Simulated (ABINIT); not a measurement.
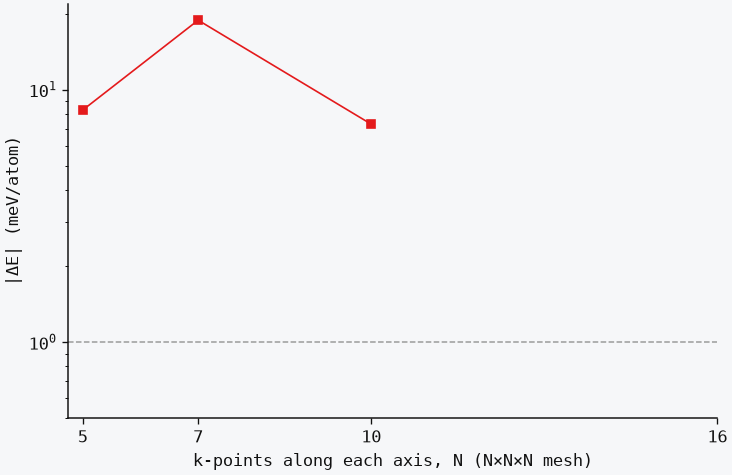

One cell, run at 4 values of the k-point mesh.
Cr (Im-3m, 1 atom in the cell; far from its equilibrium volume); ABINIT 10.8.3, Kohn-Sham DFT of a periodic cell, LDA, JTH PAW LDA v2.0; cutoff 625.86 eV, Fermi–Dirac smearing of 0.05 eV, collinear spins.
ΔE is the free energy less its value at the densest setting, 16×16×16.
Dashed lines or grey bands mark the tolerance: 1 meV/atom.

Question: From which setting is the free energy converged to 1 meV/atom?

Answer: The free energy at the last setting but one, 10×10×10, is still more than 1 meV/atom from the densest setting's value, so the scan doesn't show it converged. It is off by 8.3 meV/atom at 5×5×5, 19 meV/atom at 7×7×7 and 7.3 meV/atom at 10×10×10 (always above it). The system is metallic at this level, and the Fermi surface makes the k-point sum converge slowly and unevenly.

Timing: 4 timed runs behind this (LDA single point) needed 6.1 to 70 s of wall time each, on one thread of Arm Neoverse V1. Launch command: `abinit run.abi > log 2>&1`. The hosts were shared with other jobs.
